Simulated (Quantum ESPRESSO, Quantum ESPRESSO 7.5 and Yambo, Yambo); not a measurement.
## AgBr (Fm-3m): Bethe-Salpeter spectra with Yambo

Aim: the absorption spectrum of AgBr (Fm-3m) with electron-hole interaction, and what each part of the kernel does.

Main program and level: Quantum ESPRESSO 7.5 and Yambo 5.3.0; PBE and many-body steps on it, plane waves.

The database entry behind the starting cell differs from later determinations by our own check (about 0.6 % short of the room-temperature cell), so it need not match the best structure at ambient conditions.

## 1. The starting structure

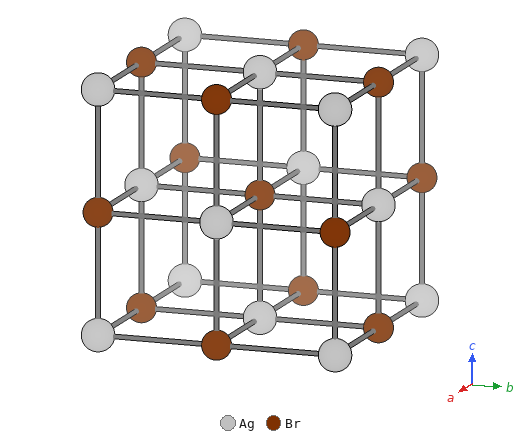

The cell as given, slightly off an axis (silver light grey, bromine brown). This picture shows the conventional cell, with its axes. Some periodic images of atoms are drawn too.

The cell and positions come from the Crystallography Open Database and are kept as given unless a step says otherwise.

## 2. Empty states on the mesh, 4×4×4 mesh, 120 bands

This step: Quantum ESPRESSO 7.5; DFT, PBE, plane waves, norm-conserving pseudopotentials.

The sums over transitions need many empty states on a uniform mesh; this step solves for them.

pw.in reads:

```
&control
  calculation = 'nscf'
  prefix = 'x'
  outdir = 'o'
  pseudo_dir = 'pseudo'
/
&system
  ibrav = 0
  nat = 2
  ntyp = 2
  ecutwfc = 74.0
  nbnd = 120
  force_symmorphic = .true.
/
&electrons
  conv_thr = 1e-9
  electron_maxstep = 80
  diago_full_acc = .true.
  diago_thr_init = 5e-6
/
ATOMIC_SPECIES
  Ag 107.87 Ag.upf
  Br 79.904 Br.upf
CELL_PARAMETERS angstrom
  -0.0000000000 2.8701500000 2.8701500000
  2.8701500000 0.0000000000 2.8701500000
  2.8701500000 2.8701500000 0.0000000000
ATOMIC_POSITIONS crystal
  Ag 0.0000000000 0.0000000000 0.0000000000
  Br 0.5000000000 0.5000000000 0.5000000000
K_POINTS automatic
  4 4 4 0 0 0
```

Run with:

```console
$ OMP_NUM_THREADS=1 mpirun -n 4 pw.x -nk 4 -in pw.in > pw.out
```

The program printed:

```text
Program PWSCF v.7.5 starts

     This program is part of the open-source Quantum ESPRESSO suite
     for quantum simulation of materials; please cite
         "P. Giannozzi et al., J. Phys.:Condens. Matter 21 395502 (2009);
         "P. Giannozzi et al., J. Phys.:Condens. Matter 29 465901 (2017);
         "P. Giannozzi et al., J. Chem. Phys. 152 154105 (2020);
     in publications or presentations arising from this work. More details at

     Atomic positions and unit cell read from directory:
     o/x.save/

     Message from routine setup:
[...]
k =-0.3536-0.3536 0.3536 (  3426 PWs)   bands (ev):

[...]
[... 3 further rows ...]
    94.4866  94.4866  94.5023  94.9581  95.1162  95.2257  95.2257  96.6612
    96.6612  96.9350  96.9350  97.7951  97.7951  98.3503  98.8541  99.4041

          k = 0.3536 0.0000 0.0000 (  3479 PWs)   bands (ev):

     [... further k-points ...]

     highest occupied, lowest unoccupied level (ev):     8.2447    8.9169

     XML data file, pseudopotentials, collected wavefunctions

=------------------------------------------------------------------------------=
   JOB DONE.
=------------------------------------------------------------------------------=
```

Run time: 7.9 s. Hardware: 4 MPI ranks of Arm Neoverse V1, shared host; peak memory 0.34 GiB; 31 s of CPU time.

Numbers from this step:

- gap: 0.6721 eV
- k of the valence top: 0, 0, -0.5
- k of the conduction bottom: 0, 0, 0
- least direct gap: 2.604 eV
- k points computed: 8
- lowest point of the top converged band, above the valence top: 90.1795 eV

On this mesh the gap is 0.672 eV.

The density comes from a self-consistent run that is not shown.

## 3. Conversion and set-up

This step: Yambo 5.3.0; conversion and set-up on PBE, plane waves, norm-conserving pseudopotentials.

The states are converted to the many-body program's format and the q mesh is built.

Run with:

```console
$ (cd o/x.save; p2y > p2y.log; mv SAVE ../..); yambo > setup.log
```

The program printed:

```text
 Yambo, version 5.3.0

 [02] CORE Variables Setup
 =========================

  [02.01] Unit cells
  ==================

  Cell kind             :  FCC
  Atoms in the cell     :  Ag  Br
  number of Ag atoms    :  1
  number of Br atoms    :  1

  List of atomic masses
  Mass of Ag    :  107.8700
  Mass of Br    :  79.90400

  List of atomic coordinates    : [cc]
  Ag1       :  0.000000  0.000000  0.000000  order 1
  Br1       :  5.423797  5.423797  5.423797  order 2

  Alat factors          :  5.423797  5.423797  5.423797 [a.u.]
  Direct lattice volume :  319.1100 [a.u.]
[...]
==========================================

 IBZ Q-points                                      :   8
 BZ  Q-points                                      :   64

 K/Q-points units:
 rlu = crystal or reduced units; cc = cartesian coordinates; iku = interal k-units

 Q [1]          [rlu]:  0.000000  0.000000  0.000000
 Q [2]          [rlu]:  0.11377E-17  0.11377E-17  0.25000
 Q [3]          [rlu]: -0.22755E-17 -0.22755E-17 -0.50000
[...]
Q [7]          [rlu]:  0.22019E-17 -0.50000     -0.50000
 Q [8]          [rlu]:  0.250000 -0.500000 -0.250000

  [03.01] X indexes
  =================

   [03.01.01] Sigma indexes
   ========================

 [06] Game Over & Game summary
```

## 4. Screening and self-energy, 4×4×4 mesh, 120 bands, screening to 129.3 eV

Now the one-shot GW correction: screening in the RPA, then the self-energy of the levels asked for.

This step: G0W0 on PBE, plane waves, norm-conserving pseudopotentials.

gw1.in reads:

```
HF_and_locXC
gw0
dyson
ppa
em1d
rim_cut
RandQpts= 1000000
RandGvec= 1 RL
EXXRLvcs= 74 Ry
VXCRLvcs= 296 Ry
Chimod= "HARTREE"
% BndsRnXp
 1 | 120 |
%
NGsBlkXp= 9.5 Ry
% LongDrXp
 1 | 1 | 1 |
%
% GbndRnge
 1 | 120 |
%
DysSolver= "n"
ExtendOut
PPAPntXp= 27.21138 eV
% QPkrange
 1 | 8 | 6 | 18 |
%
```

Run with:

```console
$ OMP_NUM_THREADS=1 mpirun -n 4 yambo -F gw1.in -J gw1 -C gw1 > gw1.log
```

The program printed:

```text
 Yambo, version 5.3.0

 [02] CORE Variables Setup
 =========================

  [... cell, symmetries and grids as in the set-up ...]

  [02.05] Energies & Occupations
  ==============================

  [X] === General ===
  [X] Electronic Temperature                        :  0.000000  0.000000 [eV K]
  [X] Bosonic    Temperature                        :  0.000000  0.000000 [eV K]
  [X] Finite Temperature mode                       : no
  [X] El. density                                   :  0.54983E+24 [cm-3]
[...]
Sx RL components                                 :   3527

   QP @ state[ 1 ] K range                          :   1   8
   QP @ state[ 1 ] b range                          :   6  18
   GF energies kind                                 : Perdew, Burke & Ernzerhof(X)+Perdew, Burke & Ernzerhof(C)
   GF WF`s kind                                     : Perdew, Burke & Ernzerhof(X)+Perdew, Burke & Ernzerhof(C)
   Xs energies kind                                 : Perdew, Burke & Ernzerhof(X)+Perdew, Burke & Ernzerhof(C)
   Xs WF`s kind                                     : Perdew, Burke & Ernzerhof(X)+Perdew, Burke & Ernzerhof(C)

 [11] Game Over & Game summary
```

Numbers from this step:

* G0W0 gap on the mesh: 1.616 eV
* starting gap on the mesh: 0.6721 eV
* k of the valence top: 0, 0, -0.5
* k of the conduction bottom: 0, 0, 0
* least direct G0W0 gap on the computed points: 3.744 eV

The gap on the mesh goes from 0.67 eV to 1.62 eV, a correction of +0.94 eV.

The gap opens by 0.944 eV; the next steps shift the empty bands rigidly by 1.140 eV, the correction at the start's least direct gap.

## 5. Excitons

Optical absorption needs the electron-hole interaction, solved here in a basis of vertical transitions on the mesh.

This step: Bethe-Salpeter equation on PBE with a scissors shift, plane waves, norm-conserving pseudopotentials.

bse3.in reads:

```
optics
bss
bse
em1s
dipoles
rim_cut
RandQpts= 1000000
RandGvec= 1 RL
Chimod= "HARTREE"
BSKmod= "SEX"
BSEmod= "resonant"
BSSmod= "d"
BSENGexx= 30 Ry
BSENGBlk= 6 Ry
% BSEQptR
 1 | 1 |
%
% BSEBands
 6 | 18 |
%
% BEnRange
 0 | 9 | eV
%
% BDmRange
 0.1 | 0.1 | eV
%
BEnSteps= 181
% BLongDir
 1 | 0 | 0 |
%
% BndsRnXs
 1 | 62 |
%
NGsBlkXs= 6 Ry
% LongDrXs
 1 | 1 | 1 |
%
% KfnQP_E
 1.14 | 1.0 | 1.0 |
%
WRbsWF
```

Run with:

```console
$ OMP_NUM_THREADS=1 mpirun -n 4 yambo -F bse3.in -J bse3 -C bse3 > bse3.log
```

The program printed:

```text
 Yambo, version 5.3.0

 [02] CORE Variables Setup
 =========================

  [... cell, symmetries and grids as in the set-up ...]

  [02.05] Energies & Occupations
  ==============================

  [X] === General ===
  [X] Electronic Temperature                        :  0.000000  0.000000 [eV K]
  [X] Bosonic    Temperature                        :  0.000000  0.000000 [eV K]
  [X] Finite Temperature mode                       : no
  [X] El. density                                   :  0.54983E+24 [cm-3]
  [X] Fermi Level                                   :  8.244730 [eV]

  [X] === Gaps and Widths ===
  [X] Conduction Band Min                           :  0.672137 [eV]
  [X] Valence Band Max                              :  0.000000 [eV]
  [X] Filled Bands                                  :  13
  [X] Empty Bands                                   :   14  120
  [X] Direct Gap                                    :  2.604052 [eV]
  [X] Direct Gap localized at k                     :  1
  [X] Indirect Gap                                  :  0.672137 [eV]
  [X] Indirect Gap between kpts                     :  3  1
  [X] Last valence band width                       :  2.284236 [eV]
  [X] 1st conduction band width                     :  4.310377 [eV]

 [03] Transferred momenta grid and indexing
 ==========================================

 [BZ sampling] Q-grid is User defined and/or read from the database

 IBZ Q-points                                      :   8
 BZ  Q-points                                      :   64

 K/Q-points units:
 rlu = crystal or reduced units; cc = cartesian coordinates; iku = interal k-units

 Q [1]          [rlu]:  0.000000  0.000000  0.000000
 Q [2]          [rlu]:  0.11377E-17  0.11377E-17  0.25000
 Q [3]          [rlu]: -0.22755E-17 -0.22755E-17 -0.50000
 Q [4]          [rlu]: -0.11010E-17  0.25000      0.25000
 Q [5]          [rlu]:  0.15016E-16  0.25000      0.50000
 Q [6]          [rlu]: -0.22755E-17  0.25000     -0.25000
 Q [7]          [rlu]:  0.22019E-17 -0.50000     -0.50000
 Q [8]          [rlu]:  0.250000 -0.500000 -0.250000

  [03.01] X + BSE indexes
  =======================

   [03.01.01] Sigma indexes
   ========================

 [04] Coloumb potential Random Integration (RIM)
 ===============================================

  [04.01] RIM initialization
  ==========================

  * Diagonal components only detected *

  8 x (sBL volume)        :  0.097165 [a.u.]
  sBZ random points       :  1000000
  Points outside the sBZ  :   7968281
  RL volume               :  0.777319 [a.u.]
  Integrated volume       :  0.780413 [a.u.]

  [04.02] RIM integrals
  =====================

  Gamma point sphere radius             :  0.083391 [a.u.]
  Points outside the sphere             :   800476
  [Int_sBZ(q=0) 1/q^2]*(Vol_sBZ)^(-1/3) =:  7.776341
                                 should be <:  7.795600

  Summary of Coulomb integrals for non-metallic bands |Q|[au] RIM/Bare

  Q [1] 0.100000E-4 0.997530 * Q [2] 0.250811 1.068455
  Q [4] 0.289612 1.066792 * Q [6] 0.409573 1.029758
  Q [5] 0.480267 1.022667 * Q [3] 0.501623 1.020719
  Q [7] 0.579224 1.017590 * Q [8] 0.647592 1.014588

 [WARNING] [Xs] User bands 1-62 break level degeneracy

 [WARNING] [BS] User bands 6-18 break level degeneracy

 [05] External/Internal QP corrections
 =====================================

 [QP_apply] Action to be applied: USER defined scissor

  [05.01]  QP corrections report
  ==============================

  [K+QP] === General ===
  [K+QP] Electronic Temperature                     :  0.000000  0.000000 [eV K]
  [K+QP] Bosonic    Temperature                     :  0.000000  0.000000 [eV K]
  [K+QP] Finite Temperature mode                    : no
  [K+QP] El. density                                :  0.54983E+24 [cm-3]
  [K+QP] Fermi Level                                :  0.000000 [eV]

  [K+QP] === Gaps and Widths ===
  [K+QP] Conduction Band Min                        :  1.812137 [eV]
  [K+QP] Valence Band Max                           :  0.000000 [eV]
  [K+QP] Filled Bands                               :  13
  [K+QP] Empty Bands                                :   14  120
  [K+QP] Direct Gap                                 :  3.744052 [eV]
  [K+QP] Direct Gap localized at k                  :  1
  [K+QP] Indirect Gap                               :  1.812137 [eV]
  [K+QP] Indirect Gap between kpts                  :  3  1
  [K+QP] Last valence band width                    :  2.284236 [eV]
  [K+QP] 1st conduction band width                  :  4.310377 [eV]

  [coarse-grid] Minimum Bare Gap        [ev]:  0.672137
  [coarse-grid] Minimum Gap Correction  [ev]:  1.140000

  Eqp @ K [1]
  -90.14643 -53.66780 -53.66780 -53.66780 -15.08371  -2.79674  -2.79674  -2.79674
   -2.79608  -2.79608  -1.93191  -1.93191  -1.93191   1.81214  11.06700  11.06700
   11.06700  12.31978  12.94880  12.94880  12.94880  14.16472  14.16472  18.64216
   26.22862  26.22862  26.22862  28.76375  28.76375  28.76375  28.82012  28.82012
  Eqp @ K [2]
  -90.14616 -53.66858 -53.66787 -53.66787 -14.86941  -4.15256  -3.71048  -3.71048
  -2.647103 -2.647103 -2.311211 -0.768242 -0.768242  4.017484  8.305791  9.383069
[...]
Eqp @ K [3]
[...]
Eqp @ K [4]
[...]
Eqp @ K [5]
[...]
[... 2 further k-points ...]
  Eqp @ K [8]
[...]
-2.385481 -2.373334 -2.288688 -2.288688 -1.530121  4.927679  8.289742  8.821904
    8.82190  13.99909  13.99909  16.05425  17.02637  20.20737  20.20737  20.25644
   21.10862  23.14486  23.14486  23.58662  24.35091  27.28838  28.90577  28.90577

 [06] Dipoles
 ============

  [06.01] Setup: observables and procedures
  =========================================

  [WARNING] [r,Vnl^pseudo] included in position and velocity dipoles.

  [WARNING] In case H contains other non local terms, these are neglected

 [07] Static Dielectric Matrix
 =============================

 [WR./bse3//ndb.em1s]------------------------------------------------------------
  Brillouin Zone Q/K grids (IBZ/BZ)                :    8   64    8   64
  RL vectors                                       :   4279 [WF]
  Coulomb cutoff potential                         : none
  Electronic Temperature                           :  0.000000 [K]
  Bosonic    Temperature                           :  0.000000 [K]
  Static diel. fun.  energies                      : Perdew, Burke & Ernzerhof(X)+Perdew, Burke & Ernzerhof(C)
  wavefunctions                                    : Perdew, Burke & Ernzerhof(X)+Perdew, Burke & Ernzerhof(C)
  Global Gauge                                     : length
  X matrix size                                    :   89
  X band range                                     :    1   62
  X e/h energy range                               : -1.000000 -1.000000 [eV]
  X Time ordering                                  : T
  X Hxc Kernel                                     : HARTREE
  X Drude frequency                                :  0.000000  0.000000
  X poles                                          :  100.0000 [o/o]
  RL vectors in the sum                            :   4279
  [r,Vnl] included                                 : yes
  Field direction                                  :  0.577350E-5  0.577350E-5  0.577350E-5
  BZ energy Double Grid                            : no
  BZ energy DbGd points                            : 0
  BZ Q point size factor                           : -1.000000
  X Optical Averaged directions                    : none

 [08] Bethe Salpeter Equation driver
 ===================================

  [08.01] Bethe Salpeter Equation @q1
  ===================================

   [08.01.01] Transition pre-analysis @q1
   ======================================

   [08.01.02] Transition Groups build-up @q1
   =========================================

   [BSK] Transition groups (total):  16
   [BSK] Size (resonant):  2560
   [BSK]         (total):  2560
   [BSK] N. of matrices :  1

   [08.01.03] Loading Dipoles @q1
   ==============================

   [08.01.04] Independent Particles properties @q1
   ===============================================

   ==========================================================

   [BSE] Exchange components :   941
   [BSE] Correlation components :    89   387

    [08.01.05.01] Screened interaction header I/O
    =============================================

    [08.01.05.02] Main kernel loop
    ==============================

    [08.01.05.03] Wave-Function Phases
    ==================================

    [BSE] WF phases found       :  51.28205 [o/o]

   [08.01.06] BSE solver(s) @q1
   ============================

   [08.01.07] Diago Solver @q1
   ===========================

 [11] Game Over & Game summary
```

This step gave:

```yaml
transitions_in_the_window: 2560
direct_gap_of_the_transition_levels: 3.744 eV
lowest_state: 3.376 eV
first_strong_exciton_over_a_fiftieth_of_the_strongest_listed: 3.376 eV
binding_of_the_lowest_state_below_the_direct_gap: 0.3684 eV
coulomb_term_of_one_mesh_cell: 0.4179 eV
```

The binding is 0.88 times the screened Coulomb term of one mesh cell (0.42 eV), so it is not shown settled.

The lowest state lies at 3.376 eV, 0.368 eV under the direct gap.

Lines within 3 meV are set at the lowest of them, and the highest group, which the list may cut short, is left out; lines within 3 meV are set at the lowest of them, and the highest group, which the list may cut short, is left out. Lines of the exciton spectrum (strongest = 100):

| position (eV) | lines merged | strength, relative |
| --- | --- | --- |
| 3.376 | 3 | 38 |
| 4.125 | 2 | 0.0 |
| 4.216 | 3 | 0.0 |
| 4.307 | 3 | 100 |
| 4.384 | 2 | 0.0 |
| 4.405 | 3 | 0.0 |
| 4.425 | 3 | 0.0 |

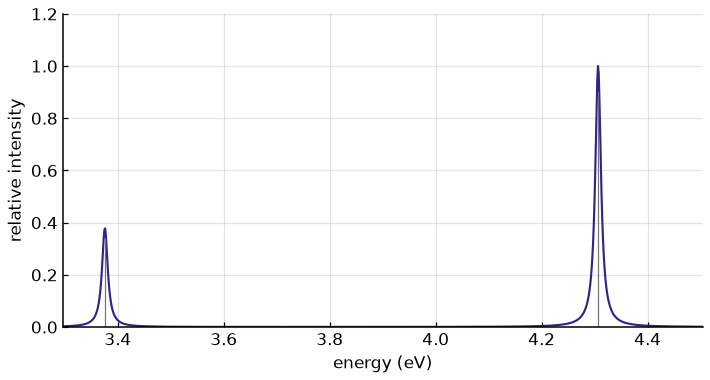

The exciton spectrum, broadened with Lorentzians of width 0.013 eV; bars mark the lines.

The ε₂ has structure finer than the step of the table below, so its rows give means over 0.5 eV, whole bins alone (the curve runs from 0 to 9 eV). Peaks (eV: height): BSE 3.40: 12.4, 4.30: 33.7, 5.15: 28.8, 7.50: 5.96; no electron-hole interaction 3.75: 7.73, 4.80: 21.5, 5.65: 24.8, 6.40: 11.2, 7.90: 7.34, 8.80: 7.95.

Field along x; broadening 0.1 eV; transition window only. Limits: finite bands, cutoff and mesh; d shell near the gap, gap tends to lie low; no spin-orbit coupling; coarse k mesh; exciton not shown settled in the k mesh. Table of ε₂ by photon energy; means over each step:

| photon energy (eV) | BSE | no electron-hole interaction |
| --- | --- | --- |
| 0.5 | 0.0664 | 0.0461 |
| 1.0 | 0.0871 | 0.0574 |
| 1.5 | 0.121 | 0.0742 |
| 2.0 | 0.186 | 0.102 |
| 2.5 | 0.352 | 0.154 |
| 3.0 | 1.61 | 0.301 |
| 3.5 | 6.25 | 2.37 |
| 4.0 | 6.60 | 2.53 |
| 4.5 | 13.6 | 4.76 |
| 5.0 | 13.0 | 9.90 |
| 5.5 | 7.54 | 12.6 |
| 6.0 | 5.48 | 8.59 |
| 6.5 | 2.43 | 7.04 |
| 7.0 | 2.24 | 2.51 |
| 7.5 | 3.87 | 2.38 |
| 8.0 | 4.11 | 4.62 |
| 8.5 | 3.69 | 4.50 |

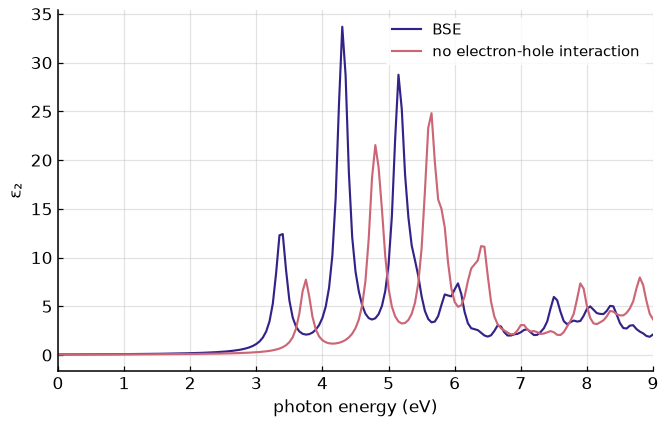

ε₂, plotted against photon energy.

The program warns that the window of bands cuts a degenerate level, which breaks the symmetry of states and spectrum.

(Part 1 of 3 ends here.)

[Paths, hosts, dates, memory and timing lines, banners, echoed tables and standing remarks are left out of the program output.]

[Logs are printed without paths, hosts, clocks, repeated set-up lines and the standing remarks that a program may print on its own settings, such as how far it seeks lower states.]

[Runs of the session that timed out or met a known fault of the program may be left out.]

[Hosts, paths, dates, database ids (printed as entryN), source tags and the programs' standing remarks are cut or masked in the printed files.]
